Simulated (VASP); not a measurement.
# Neighbours in Ir₂P, shell by shell

Ir₂P (space group Fm3̄m, No. 225); a = 5.548 Å. This is the relaxed structure, by r²SCAN with rVV10 dispersion in VASP.

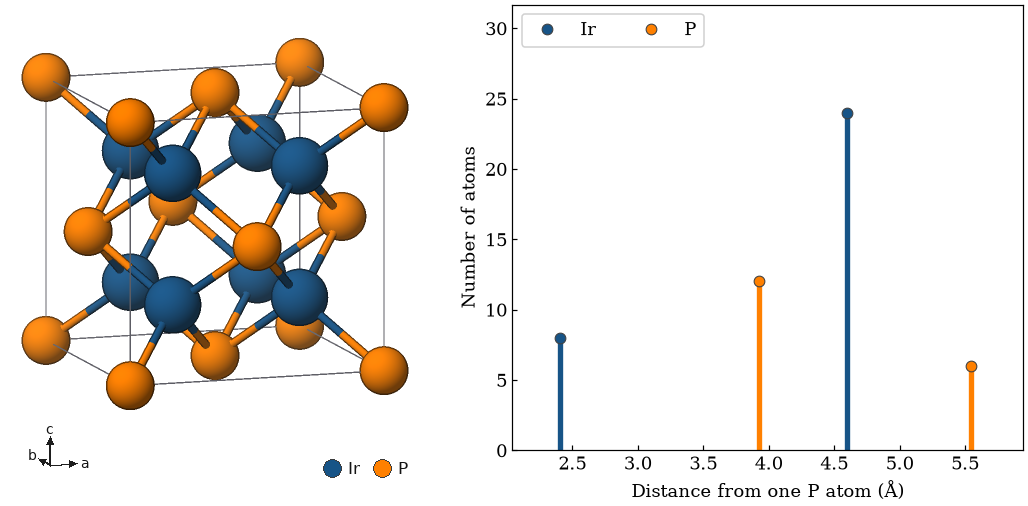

Counting outward from one P, the atoms come in shells: 8 Ir at 2.40 Å, 12 P at 3.92 Å, 24 Ir at 4.60 Å and 6 P at 5.55 Å. These are the distances at which a pair distribution function of the crystal peaks. The nearest other P atoms lie 3.92 Å away, 1.63 times as far as the first shell.

```
distance (Å)  element  atoms
       2.403       Ir      8
       3.923        P     12
       4.601       Ir     24
       5.548        P      6
```

Cost of the run (VASP, cell relaxation, r2SCAN+rVV10, PIr2, 3 atoms, k-mesh 7×7×7, cutoff 400 eV): 2.7 min of wall time on 2 MPI ranks of AMD EPYC 7R43 (Zen 3), shared host.
